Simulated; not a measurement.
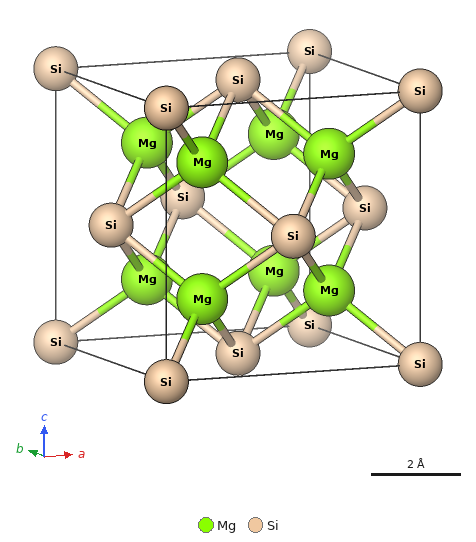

Figure 1. The input geometry (ball-and-stick view of the cell 4 times as large as that of the calculation, set on its symmetry axes, seen slightly off an axis).

Mg₂Si: elastic-constant calculation

- system: Mg₂Si (3 atoms in the cell)
- method: DFT, LDA, all-electron LAPW, scalar-relativistic; elastic constants from stresses of strained cells, no spin polarisation

The structure derives from an entry of the Crystallography Open Database. It belongs to a series of runs on one base structure; here: ions clamped.

Input file
```yaml
crystal:
  lattice:
    - [0.0, 3.1301261338, 3.1301261338]
    - [3.1301261338, 0.0, 3.1301261338]
    - [3.1301261338, 3.1301261338, 0.0]
  atoms:
    - { symbol: Mg, position: [0.25, 0.25, 0.25] }
    - { symbol: Mg, position: [0.75, 0.75, 0.75] }
    - { symbol: Si, position: [0.0, 0.0, 0.0] }
kpoints:
  mp_grid: { grid: [10, 10, 10] }
scf:
  occupations: { method: fermi_dirac, width: 0.05 }
hamiltonian:
  xc: lda
  pseudopotentials: { kind: all_electron, lapw: { basis_error: 0.001 } }
elastic:
  mode: clamped_ion
  stencil: two_point
  amplitude: 0.008
```

Hardware: 2 threads of Intel Xeon (Sapphire Rapids), 16 GiB of memory available, shared host.

Command:
```bash
dft run input.yaml --threads 2 --pin off --max-ram 5120MiB --backend cpu --events-out ev --progress --plain --runs-dir out
```

Output
```
LAPW: plane waves up to 6.696 Å⁻¹, error target 1.0e-3 eV per atom; small_component_spin mean_spin; Mg in spheres of 1.355 Å, 10 of its electrons in bands, Dirac shells []; Si in spheres of 1.275 Å, 12 of its electrons in bands, Dirac shells [] (how accurate: hamiltonian.pseudopotentials.lapw.basis_error, Limitations)
Engine: dft, x86_64-unknown-linux-gnu
Pseudopotentials: kind: all_electron
Pseudopotential: Mg, LAPW, valence charge 10, lapw/all_electron/scalar/gaussian/Mg, Koelling and Harmon's equation, gaussian nucleus
Pseudopotential: Si, LAPW, valence charge 12, lapw/all_electron/scalar/gaussian/Si, Koelling and Harmon's equation, gaussian nucleus
Functional definition: SPW92
  exchange = slater_x
  correlation = pw_c
Crystal: 3 atoms, lattice volume = 61.336 Å³
Basis set: ecut = 170.8145407909409 eV, 331 PW (Γ), exchange–correlation at level 2
Bands: 20, of which v1, the nominal top of the filled ones, is band 16 counted from 1 (15 counted from 0)
Symmetry: 48 space group operations
Space group: Fm-3m (ITA 225), of the structure as read, at distance tolerance 3.9e-5 Å
k-points: 47 of 1000
Non-local potential: Mg, projectors of the file, none
Non-local potential: Si, projectors of the file, none
Initial density: superposition of atomic densities (chi_scale 0.1, normalization cell, long waves kept (reshape's long-wave potential 0.00 eV rms))
Initial wavefunctions: plane waves of lowest kinetic energy (no species holds an atomic orbital)
Functional: x = slater, c = lda
iter 1 solved again at ethr=5.59e-3 eV; its pass at ethr=1.00e-1 eV (dr2=1.79e0 eV) is discarded
SCF iter   1: F=—  HF=-18724.789607 eV  |F-HF|=—  |Δ(HF+E_count)|=         —  Δρ=3.45e-2  dr2=1.79e0  ethr=5.59e-3  ⟨swp⟩=2.0  Hψ=6600  notcnv=0
preconditioner: auto → none  [insulator: Δε(μ)=0.893 eV  Ē_g=7.490 eV  σ=0.050 eV  W_gap=1.00  n_scr=14 (ndim 8)  ℏωp=13.4 eV  f_vac=0.000  D(μ)=0.00/eV (n_scr^D=0)  ε∞_Penn≈4.2]
iter 2 solved again at ethr=7.73e-5 eV; its pass at ethr=5.59e-3 eV (dr2=2.47e-2 eV) is discarded
SCF iter   2: F=—  HF=-18724.208401 eV  |F-HF|=—  |Δ(HF+E_count)|=   5.81e-1  Δρ=7.84e-3  dr2=2.50e-2  ethr=7.73e-5  ⟨swp⟩=2.4  Hψ=4846  notcnv=0
SCF iter   3: F=—  HF=-18724.189340 eV  |F-HF|=—  |Δ(HF+E_count)|=   1.91e-2  Δρ=3.96e-3  dr2=9.68e-3  ethr=7.73e-5  ⟨swp⟩=2.0  Hψ=2589  notcnv=0
SCF iter   4: F=—  HF=-18724.187377 eV  |F-HF|=—  |Δ(HF+E_count)|=   1.96e-3  Δρ=1.50e-3  dr2=1.40e-3  ethr=3.02e-5  ⟨swp⟩=2.0  Hψ=2497  notcnv=0
SCF iter   5: F=—  HF=-18724.186759 eV  |F-HF|=—  |Δ(HF+E_count)|=   6.18e-4  Δρ=2.89e-4  dr2=5.07e-5  ethr=4.36e-6  ⟨swp⟩=2.0  Hψ=2497  notcnv=0
SCF iter   6: F=—  HF=-18724.186740 eV  |F-HF|=—  |Δ(HF+E_count)|=   1.88e-5  Δρ=3.08e-5  dr2=4.94e-7  ethr=1.58e-7  ⟨swp⟩=2.0  Hψ=2497  notcnv=0
SCF iter   7: F=—  HF=-18724.186740 eV  |F-HF|=—  |Δ(HF+E_count)|=   5.32e-8  Δρ=2.77e-6  dr2=3.17e-9  ethr=1.54e-9  ⟨swp⟩=2.1  Hψ=2501  notcnv=0
SCF iter   8: F=—  HF=-18724.186740 eV  |F-HF|=—  |Δ(HF+E_count)|=  9.13e-10  Δρ=1.65e-7  dr2=1.20e-11  ethr=9.91e-12  ⟨swp⟩=2.7  Hψ=2558  notcnv=0
SCF iter   9: F=—  HF=-18724.186740 eV  |F-HF|=—  |Δ(HF+E_count)|=  1.42e-10  Δρ=1.16e-8  dr2=5.01e-14  ethr=1.54e-12 (applied; sched 1.00e-12)  ⟨swp⟩=2.0  Hψ=2497  notcnv=0
SCF iter  10: F=-18724.186740 eV  HF=-18724.186740 eV  |F-HF|=1.46e-11  |Δ(HF+E_count)|=  7.28e-12  Δρ=7.26e-10  dr2=2.14e-16  ethr=1.54e-12 (applied; sched 1.00e-12)  ⟨swp⟩=2.0  Hψ=2497  notcnv=0
SCF 1 converged in 10 iterations: F = -18724.186740 eV  dr2 = 2.14e-16
Crystal: 3 atoms, lattice volume = 60.845 Å³
Basis set: ecut = 171.7316685888179 eV, 331 PW (Γ), exchange–correlation at level 2
Symmetry: 16 space group operations
k-points: 102 of 1000
Initial density: handed on by an earlier stage of this run
Initial wavefunctions: plane waves of lowest kinetic energy (no species holds an atomic orbital; no wavefunctions were taken with the density)
iter 1 solved again at ethr=1.36e-7 eV; its pass at ethr=1.00e-1 eV (dr2=4.34e-5 eV) is discarded
SCF iter   1: F=—  HF=-18724.185215 eV  |F-HF|=—  |Δ(HF+E_count)|=         —  Δρ=2.04e-4  dr2=3.88e-5  ethr=1.36e-7  ⟨swp⟩=5.6  Hψ=18710  notcnv=0
preconditioner: auto → Kerker (q_TF=auto, 2.451 Å⁻¹)  [metal: Δε(μ)=0.035 eV  Ē_g=7.194 eV  σ=0.050 eV  W_gap=0.17  n_scr=14 (ndim 8)  ℏωp=13.5 eV  f_vac=0.018  D(μ)=0.09/eV (n_scr^D=0)]
SCF iter   2: F=—  HF=-18724.185213 eV  |F-HF|=—  |Δ(HF+E_count)|=   2.12e-6  Δρ=1.47e-4  dr2=2.14e-5  ethr=1.21e-7  ⟨swp⟩=2.0  Hψ=5418  notcnv=0
iter 3 solved again at ethr=6.59e-9 eV; its pass at ethr=6.70e-8 eV (dr2=2.11e-6 eV) is discarded
SCF iter   3: F=—  HF=-18724.185212 eV  |F-HF|=—  |Δ(HF+E_count)|=   9.88e-7  Δρ=4.16e-5  dr2=2.09e-6  ethr=6.59e-9  ⟨swp⟩=2.0  Hψ=9511  notcnv=0
SCF iter   4: F=—  HF=-18724.185212 eV  |F-HF|=—  |Δ(HF+E_count)|=   3.21e-7  Δρ=1.16e-5  dr2=1.50e-7  ethr=6.54e-9  ⟨swp⟩=2.4  Hψ=5466  notcnv=0
SCF iter   5: F=—  HF=-18724.185212 eV  |F-HF|=—  |Δ(HF+E_count)|=   5.76e-9  Δρ=4.54e-6  dr2=2.33e-8  ethr=4.69e-10  ⟨swp⟩=2.9  Hψ=5599  notcnv=0
SCF iter   6: F=—  HF=-18724.185212 eV  |F-HF|=—  |Δ(HF+E_count)|=   4.05e-9  Δρ=2.36e-6  dr2=7.82e-9  ethr=7.28e-11  ⟨swp⟩=2.0  Hψ=5418  notcnv=0
SCF iter   7: F=—  HF=-18724.185212 eV  |F-HF|=—  |Δ(HF+E_count)|=   1.61e-9  Δρ=6.10e-7  dr2=3.40e-10  ethr=2.44e-11  ⟨swp⟩=2.1  Hψ=5432  notcnv=0
SCF iter   8: F=—  HF=-18724.185212 eV  |F-HF|=—  |Δ(HF+E_count)|=  3.02e-10  Δρ=1.04e-7  dr2=7.21e-12  ethr=1.62e-12 (applied; sched 1.06e-12)  ⟨swp⟩=2.9  Hψ=5592  notcnv=0
SCF iter   9: F=—  HF=-18724.185212 eV  |F-HF|=—  |Δ(HF+E_count)|=  1.82e-11  Δρ=2.45e-8  dr2=4.28e-13  ethr=1.54e-12 (applied; sched 1.00e-12)  ⟨swp⟩=2.0  Hψ=5418  notcnv=0
SCF iter  10: F=-18724.185212 eV  HF=-18724.185212 eV  |F-HF|=2.91e-11  |Δ(HF+E_count)|=  7.28e-12  Δρ=7.27e-9  dr2=2.57e-14  ethr=1.54e-12 (applied; sched 1.00e-12)  ⟨swp⟩=2.0  Hψ=5418  notcnv=0
SCF 2 converged in 10 iterations: F = -18724.185212 eV  dr2 = 2.57e-14
Crystal: 3 atoms, lattice volume = 61.827 Å³
Basis set: ecut = 169.90956043832298 eV, 331 PW (Γ), exchange–correlation at level 2
iter 1 solved again at ethr=1.47e-7 eV; its pass at ethr=1.00e-1 eV (dr2=4.71e-5 eV) is discarded
SCF iter   1: F=—  HF=-18724.185252 eV  |F-HF|=—  |Δ(HF+E_count)|=         —  Δρ=2.02e-4  dr2=4.10e-5  ethr=1.47e-7  ⟨swp⟩=5.5  Hψ=18631  notcnv=0
preconditioner: auto → Kerker (q_TF=auto, 2.445 Å⁻¹)  [metal: Δε(μ)=0.104 eV  Ē_g=7.131 eV  σ=0.050 eV  W_gap=0.44  n_scr=14 (ndim 8)  ℏωp=13.4 eV  f_vac=0.019  D(μ)=0.08/eV (n_scr^D=0)]
SCF iter   2: F=—  HF=-18724.185249 eV  |F-HF|=—  |Δ(HF+E_count)|=   2.75e-6  Δρ=1.46e-4  dr2=2.28e-5  ethr=1.28e-7  ⟨swp⟩=2.0  Hψ=5418  notcnv=0
SCF iter   3: F=—  HF=-18724.185248 eV  |F-HF|=—  |Δ(HF+E_count)|=   1.40e-6  Δρ=4.30e-5  dr2=2.38e-6  ethr=7.14e-8  ⟨swp⟩=2.0  Hψ=5419  notcnv=0
iter 4 solved again at ethr=5.18e-10 eV; its pass at ethr=7.44e-9 eV (dr2=1.66e-7 eV) is discarded
SCF iter   4: F=—  HF=-18724.185248 eV  |F-HF|=—  |Δ(HF+E_count)|=   4.84e-7  Δρ=1.21e-5  dr2=1.65e-7  ethr=5.18e-10  ⟨swp⟩=2.0  Hψ=9605  notcnv=0
SCF iter   5: F=—  HF=-18724.185248 eV  |F-HF|=—  |Δ(HF+E_count)|=   3.82e-8  Δρ=4.80e-6  dr2=2.72e-8  ethr=5.17e-10  ⟨swp⟩=2.4  Hψ=5470  notcnv=0
SCF iter   6: F=—  HF=-18724.185248 eV  |F-HF|=—  |Δ(HF+E_count)|=   4.90e-9  Δρ=2.40e-6  dr2=8.47e-9  ethr=8.51e-11  ⟨swp⟩=2.0  Hψ=5422  notcnv=0
SCF iter   7: F=—  HF=-18724.185248 eV  |F-HF|=—  |Δ(HF+E_count)|=  9.60e-10  Δρ=6.76e-7  dr2=4.09e-10  ethr=2.65e-11  ⟨swp⟩=2.2  Hψ=5440  notcnv=0
SCF iter   8: F=—  HF=-18724.185248 eV  |F-HF|=—  |Δ(HF+E_count)|=  3.42e-10  Δρ=1.39e-7  dr2=1.16e-11  ethr=1.68e-12 (applied; sched 1.28e-12)  ⟨swp⟩=3.0  Hψ=5727  notcnv=0
SCF iter   9: F=—  HF=-18724.185248 eV  |F-HF|=—  |Δ(HF+E_count)|=  7.28e-12  Δρ=2.50e-8  dr2=4.08e-13  ethr=1.54e-12 (applied; sched 1.00e-12)  ⟨swp⟩=2.0  Hψ=5418  notcnv=0
SCF iter  10: F=-18724.185248 eV  HF=-18724.185248 eV  |F-HF|=0.00e0  |Δ(HF+E_count)|=  1.09e-11  Δρ=4.77e-9  dr2=9.25e-15  ethr=1.54e-12 (applied; sched 1.00e-12)  ⟨swp⟩=2.0  Hψ=5418  notcnv=0
SCF 3 converged in 10 iterations: F = -18724.185248 eV  dr2 = 9.25e-15
Crystal: 3 atoms, lattice volume = 61.335 Å³
Basis set: ecut = 170.81636283700328 eV, 331 PW (Γ), exchange–correlation at level 2
Symmetry: 8 space group operations
k-points: 171 of 1000
iter 1 solved again at ethr=1.02e-6 eV; its pass at ethr=1.00e-1 eV (dr2=3.27e-4 eV) is discarded
SCF iter   1: F=—  HF=-18724.186249 eV  |F-HF|=—  |Δ(HF+E_count)|=         —  Δρ=4.79e-4  dr2=3.21e-4  ethr=1.02e-6  ⟨swp⟩=4.6  Hψ=28795  notcnv=0
preconditioner: auto → Kerker (q_TF=auto, 2.448 Å⁻¹)  [metal: Δε(μ)=0.100 eV  Ē_g=7.163 eV  σ=0.050 eV  W_gap=0.43  n_scr=14 (ndim 8)  ℏωp=13.4 eV  f_vac=0.019  D(μ)=0.09/eV (n_scr^D=0)]
SCF iter   2: F=—  HF=-18724.186180 eV  |F-HF|=—  |Δ(HF+E_count)|=   6.84e-5  Δρ=3.27e-4  dr2=1.61e-4  ethr=1.00e-6  ⟨swp⟩=2.0  Hψ=9078  notcnv=0
iter 3 solved again at ethr=2.65e-8 eV; its pass at ethr=5.03e-7 eV (dr2=8.47e-6 eV) is discarded
SCF iter   3: F=—  HF=-18724.186118 eV  |F-HF|=—  |Δ(HF+E_count)|=   6.23e-5  Δρ=7.05e-5  dr2=8.50e-6  ethr=2.65e-8  ⟨swp⟩=2.0  Hψ=16411  notcnv=0
SCF iter   4: F=—  HF=-18724.186115 eV  |F-HF|=—  |Δ(HF+E_count)|=   2.88e-6  Δρ=1.52e-5  dr2=1.90e-7  ethr=2.65e-8  ⟨swp⟩=3.0  Hψ=9550  notcnv=0
SCF iter   5: F=—  HF=-18724.186115 eV  |F-HF|=—  |Δ(HF+E_count)|=   9.78e-9  Δρ=5.00e-6  dr2=1.93e-8  ethr=5.94e-10  ⟨swp⟩=2.0  Hψ=9081  notcnv=0
SCF iter   6: F=—  HF=-18724.186115 eV  |F-HF|=—  |Δ(HF+E_count)|=   1.06e-8  Δρ=1.24e-6  dr2=1.15e-9  ethr=6.04e-11  ⟨swp⟩=2.0  Hψ=9086  notcnv=0
SCF iter   7: F=—  HF=-18724.186115 eV  |F-HF|=—  |Δ(HF+E_count)|=   8.50e-9  Δρ=4.44e-7  dr2=9.86e-11  ethr=3.60e-12  ⟨swp⟩=2.0  Hψ=9089  notcnv=0
SCF iter   8: F=—  HF=-18724.186115 eV  |F-HF|=—  |Δ(HF+E_count)|=  1.75e-10  Δρ=1.23e-7  dr2=8.02e-12  ethr=1.54e-12 (applied; sched 1.00e-12)  ⟨swp⟩=2.0  Hψ=9078  notcnv=0
SCF iter   9: F=-18724.186115 eV  HF=-18724.186115 eV  |F-HF|=1.46e-11  |Δ(HF+E_count)|=  3.64e-12  Δρ=1.29e-8  dr2=6.97e-14  ethr=1.54e-12 (applied; sched 1.00e-12)  ⟨swp⟩=2.0  Hψ=9078  notcnv=0
SCF 4 converged in 9 iterations: F = -18724.186115 eV  dr2 = 6.97e-14
Basis set: ecut = 170.8163628370033 eV, 331 PW (Γ), exchange–correlation at level 2
iter 1 solved again at ethr=1.01e-6 eV; its pass at ethr=1.00e-1 eV (dr2=3.23e-4 eV) is discarded
SCF iter   1: F=—  HF=-18724.186248 eV  |F-HF|=—  |Δ(HF+E_count)|=         —  Δρ=4.79e-4  dr2=3.21e-4  ethr=1.01e-6  ⟨swp⟩=4.6  Hψ=28802  notcnv=0
SCF iter   2: F=—  HF=-18724.186180 eV  |F-HF|=—  |Δ(HF+E_count)|=   6.84e-5  Δρ=3.27e-4  dr2=1.61e-4  ethr=1.00e-6  ⟨swp⟩=2.0  Hψ=9078  notcnv=0
iter 3 solved again at ethr=2.65e-8 eV; its pass at ethr=5.03e-7 eV (dr2=8.48e-6 eV) is discarded
SCF iter   3: F=—  HF=-18724.186118 eV  |F-HF|=—  |Δ(HF+E_count)|=   6.23e-5  Δρ=7.05e-5  dr2=8.50e-6  ethr=2.65e-8  ⟨swp⟩=2.0  Hψ=16415  notcnv=0
SCF iter   4: F=—  HF=-18724.186115 eV  |F-HF|=—  |Δ(HF+E_count)|=   2.88e-6  Δρ=1.52e-5  dr2=1.90e-7  ethr=2.65e-8  ⟨swp⟩=3.0  Hψ=9548  notcnv=0
SCF iter   5: F=—  HF=-18724.186115 eV  |F-HF|=—  |Δ(HF+E_count)|=   9.39e-9  Δρ=5.01e-6  dr2=1.94e-8  ethr=5.93e-10  ⟨swp⟩=2.0  Hψ=9081  notcnv=0
SCF iter   6: F=—  HF=-18724.186115 eV  |F-HF|=—  |Δ(HF+E_count)|=   1.06e-8  Δρ=1.22e-6  dr2=1.13e-9  ethr=6.05e-11  ⟨swp⟩=2.0  Hψ=9086  notcnv=0
SCF iter   7: F=—  HF=-18724.186115 eV  |F-HF|=—  |Δ(HF+E_count)|=   8.46e-9  Δρ=4.44e-7  dr2=9.87e-11  ethr=3.53e-12  ⟨swp⟩=2.0  Hψ=9089  notcnv=0
SCF iter   8: F=—  HF=-18724.186115 eV  |F-HF|=—  |Δ(HF+E_count)|=  1.49e-10  Δρ=1.17e-7  dr2=7.45e-12  ethr=1.54e-12 (applied; sched 1.00e-12)  ⟨swp⟩=2.0  Hψ=9078  notcnv=0
SCF iter   9: F=-18724.186115 eV  HF=-18724.186115 eV  |F-HF|=7.28e-12  |Δ(HF+E_count)|=  1.82e-11  Δρ=1.26e-8  dr2=6.47e-14  ethr=1.54e-12 (applied; sched 1.00e-12)  ⟨swp⟩=2.0  Hψ=9078  notcnv=0
SCF 5 converged in 9 iterations: F = -18724.186115 eV  dr2 = 6.47e-14
SCF converged after 10 iterations
Free energy (F): -18724.186740 eV
Harris-Foulkes:  -18724.186740 eV  (|F-HF|=1.46e-11)
Internal energy: -18724.185887 eV  (E = F + TS)
E sigma→0 (E₀):  -18724.186313 eV
Entropy (-TS):   -0.000853 eV (-0.284 meV/atom)
Fermi energy:    6.386872 eV
--- Per-component energies (eV) ---
  E_band       = -1439.378317
  E_kinetic    = 18740.633174
  E_xc         = -1390.289229
  E_electrostatic = -36074.529831  (all electrons and nuclei)
  E_smearing   = -0.000853  (= −TS)
  E_closure    = 0.000000  (closes the sum)
  E_atoms      = -18714.187325  (free atoms, spherical and without spin; not in F)
  Σ components = -18724.186740   (vs F -18724.186740, Δ=0.00e0)
  Basis errors (estimates in eV, not in F): energy 3.6e-4 per atom: plane waves 3.5e-4 (2.0e-4 summed), levels above the bands 1.1e-35, relativity 1.1e-9, radial functions 8.3e-6, core shells 1.7e-14; eigenvalues (radial functions only) 8.4e-7; not estimated: angular momenta, meshes, grids; target (lapw.basis_error) 1.0e-3; muffin-tin radii Mg 1.355 Å, Si 1.275 Å
--- Forces (eV/Å), atoms counted from 1 ---
  atom   1  Mg     0.00000000    -0.00000000    -0.00000000
  atom   2  Mg     0.00000000    -0.00000000    -0.00000000
  atom   3  Si    -0.00000000    -0.00000000     0.00000000
  max |Σ_I F_I| component: 4.63e-18 eV/Å
--- Stress (GPa, compression-positive) ---
        0.000574       0.000000      -0.000000
        0.000000       0.000574      -0.000000
       -0.000000      -0.000000       0.000574
  P = ⅓ Tr σ = 0.0006 GPa (0.006 kbar)
--- Band table (eV; the first three rows and the last of 47) ---
  k-point 0: bands = ["-125.9260", "-82.7595", "-82.7595", "-82.7595", "-68.8729", "-68.8687", "-36.2994", "-36.2994", "-36.2994", "-36.2818", "-36.2818", "-36.2818", "-3.0147", "6.2972", "6.2972", "6.2972", "8.2857", "8.8725", "8.8725", "8.8725"]
  k-point 1: bands = ["-125.9260", "-82.7595", "-82.7595", "-82.7595", "-68.8728", "-68.8688", "-36.2990", "-36.2990", "-36.2990", "-36.2823", "-36.2822", "-36.2822", "-2.9205", "5.4530", "6.1889", "6.1889", "8.4545", "9.0674", "9.0674", "9.3733"]
  k-point 2: bands = ["-125.9260", "-82.7595", "-82.7595", "-82.7595", "-68.8725", "-68.8691", "-36.2979", "-36.2977", "-36.2977", "-36.2837", "-36.2835", "-36.2835", "-2.6459", "4.0963", "5.9647", "5.9647", "8.1640", "9.3479", "9.3479", "10.6550"]
  k-point 46: bands = ["-125.9260", "-82.7595", "-82.7595", "-82.7594", "-68.8710", "-68.8706", "-36.3033", "-36.3025", "-36.2942", "-36.2875", "-36.2793", "-36.2787", "-0.8657", "2.2810", "2.9451", "3.5900", "8.4965", "9.0046", "10.7925", "10.8756"]
--- Elastic constants: 2 strain directions × 2 members + reference (group order 48) ---
  dense FFT box of the reference and of every strained cell: 20×20×20
  strains applied: 11, 23; error gains: componentwise 1.00 (the most a stress slope's error grows in a printed constant), spectral 1.73 (1 for all six strains in a standard setting)
  C = ∂σ_k/∂η_j (tension-positive GPa; Voigt order 11 22 33 23 13 12):
       123.282     26.737     26.737     -0.000     -0.000     -0.000
        26.737    123.282     26.737     -0.000     -0.000     -0.000
        26.737     26.737    123.282     -0.000     -0.000     -0.000
         0.000     -0.000      0.000     51.001      0.000     -0.000
        -0.000      0.000      0.000     -0.000     51.001      0.000
         0.000     -0.000     -0.000     -0.000     -0.000     51.001
  reference stress σ⁰ (GPa):     -0.001     -0.001     -0.001      0.000      0.000     -0.000
  no Pulay correction (none for the plane-wave cutoff is built on LAPW): the batch's stresses and constants are at fixed plane waves
  C* (energy form; C + prestress term) asymmetry max|C*_kj − C*_jk| = 1.421e-14 GPa — a small one proves nothing (zero by symmetry where the batch's group is 432, −43m or m−3m); a large one is finite-difference/SCF noise where every solve meets its electron count
  moduli (Voigt/Reuss/Hill, GPa): K = 58.92/58.92/58.92   G = 49.91/49.87/49.89   E = 116.73   ν = 0.170
  mechanically stable: yes (min eigenvalue of sym C = 51.00 GPa)
  where every solve meets its electron count the energy-path curvature estimates C_jj along a normal strain and C_jj − ¼(σ⁰_aa + σ⁰_bb) along a shear (ab), closely only under elastic.basis: deformed
  strain η (Voigt 11):  stress-route row diagonal C_11 = 123.28 GPa, energy-path curvature d²(F+E_count)/dδ²/Ω₀ = 123.28 GPa
         δ    σ_11 (GPa)             F (eV)   n_scf  n_hpsi   n_pw
    -8.000e-3      -1.0025      -18724.1852120      10   73358    331
     8.000e-3       0.9700      -18724.1852475      10   73348    331
  strain η (Voigt 23):  stress-route row diagonal C_44 = 51.00 GPa, energy-path curvature d²(F+E_count)/dδ²/Ω₀ = 51.03 GPa
         δ    σ_23 (GPa)             F (eV)   n_scf  n_hpsi   n_pw
    -8.000e-3      -0.4080      -18724.1861149       9  111568    331
     8.000e-3       0.4080      -18724.1861149       9  111569    331
```

File elastic.tsv
```
# convention: tension-positive GPa; Voigt order 11 22 33 23 13 12; engineering shear strains; stresses and constants hold the Pulay correction, whose part of sigma0, of c and of each member's stress the lines and columns named pulay_correction_..._gpa give (of
# sigma0_gpa = -5.7381686644e-4 -5.7381686644e-4 -5.7381686644e-4 1.0422500324e-16 2.0265972852e-17 -2.8951389788e-18
# pulay_correction_withheld = augmented_plane_waves
# c_energy_asymmetry_gpa = 1.4210854715e-14
# group_order = 48
# error_gain_componentwise = 1.0000000000e0	error_gain_spectral = 1.7320508076e0
# k_voigt_gpa = 5.8919058037e1	k_reuss_gpa = 5.8919058037e1	k_hill_gpa = 5.8919058037e1
# g_voigt_gpa = 4.9909845480e1	g_reuss_gpa = 4.9873637388e1	g_hill_gpa = 4.9891741434e1
# youngs_gpa = 1.1672753703e2	poisson = 1.6980820547e-1
# min_eigenvalue_gpa = 5.1001443080e1	stable = true
# k	c_k1_gpa	c_k2_gpa	c_k3_gpa	c_k4_gpa	c_k5_gpa	c_k6_gpa	c_energy_k1_gpa	c_energy_k2_gpa	c_energy_k3_gpa	c_energy_k4_gpa	c_energy_k5_gpa	c_energy_k6_gpa	pulay_correction_c_k1_gpa	pulay_correction_c_k2_gpa	pulay_correction_c_k3_gpa	pulay_correction_c_k4_gpa	pu
```

Key numbers

```json
{"quantity": "outcome", "value": "converged"}
{"quantity": "space group (tolerance 0.01 Å)", "value": "Fm-3m (225)"}
{"quantity": "electrons in bands (core shells apart)", "value": "32"}
{"quantity": "free energy", "value": "−18724.1867 eV"}
{"quantity": "Fermi energy", "value": "6.387 eV"}
{"quantity": "pressure", "value": "0.00 GPa"}
{"quantity": "largest force (length of the vector)", "value": "under 0.001 eV/Å"}
{"quantity": "wall time", "value": "30 s (CPU time 58 s)"}
{"quantity": "peak memory", "value": "0.56 GiB"}
```
